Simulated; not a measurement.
**Single-point calculation of CH$_{5}$BSi**

The run: single-point calculation of CH$_{5}$BSi. Method and program: RKS PBE-D4/def2-TZVPP.

The geometry comes from this level: PBE0-D4/def2-TZVP.

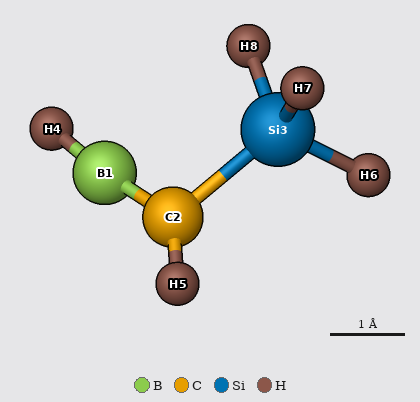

The structure (ball-and-stick view, seen at a tilt; atoms are numbered from 1 in the order of the input). Bond lengths as drawn: B–C 1.36 Å, B–H 1.17 Å, C–H 1.08 Å, C–Si 1.86 Å and H–Si 1.49 Å.

### The input
```yaml
crystal:
  periodic: [false, false, false]
  atoms:
    - {symbol: B, position_ang: [-1.215715, 0.357437, -0.948271]}
    - {symbol: C, position_ang: [-0.017283, 0.874925, -0.551676]}
    - {symbol: Si, position_ang: [0.611638, -0.415666, 0.623003]}
    - {symbol: H, position_ang: [-2.225647, -0.177055, -1.221615]}
    - {symbol: H, position_ang: [0.560363, 1.763188, -0.755771]}
    - {symbol: H, position_ang: [0.800864, 0.116375, 1.999676]}
    - {symbol: H, position_ang: [1.895446, -1.015949, 0.169572]}
    - {symbol: H, position_ang: [-0.409665, -1.503257, 0.685082]}
basis:
  gaussian: {orbitals: def2-TZVPP}
hamiltonian: {xc: pbe, dispersion: d4}
```

Run as:
```bash
dft run in.yaml --threads 2 --pin off --events-out ev --progress --plain --max-ram 4352MiB
```

### What the program printed
```
Functional definition: PBE
  name "PBE"
  cite "Perdew, Burke & Ernzerhof, Phys. Rev. Lett. 77, 3865 (1996) doi:10.1103/PhysRevLett.77.3865"
  parent pbe
  parameter kappa = 0.804
  parameter beta = 0.06672455060314922
  exchange = pbe_x(kappa = kappa, mu = beta*pi^2/3)
  correlation = pbe_c(beta = beta)
932 factors; their error is unknown
mean field evaluation 1: about -9653.8758 eV, gradient 6.7e1 eV
mean field evaluation 2: about -9623.3731 eV, gradient 1.1e2 eV
mean field evaluation 4: about -9663.8569 eV, gradient 1.5e1 eV
mean field evaluation 8: about -9664.5107 eV, gradient 1.2e-1 eV
mean field evaluation 16: about -9664.4880 eV, gradient 9.9e-5 eV
mean field -9664.48803184 eV, -355.1633843448 hartree, gradient 2.2e-5 eV, S^2 0.000000; 0 other end points of the search recorded, 0 dependent functions left out
reference -9664.48807473 eV, -355.1633859209 hartree; 15, 15 occupied and 159, 159 virtual orbitals, 932 factors
Total energy: -9664.62958372 eV, -355.1685862803 hartree
```

### Summary

```tsv
quantity	value
outcome	converged
total energy	−9664.6296 eV
mean-field energy	−9664.4881 eV
dispersion energy	−0.1415 eV
SCF solution under orbital rotations	stable
hardware	2 threads of Arm Neoverse V1, 23 GiB of memory available, shared host
wall time	1.6 s (CPU time 3 s)
peak memory	0.17 GiB
```
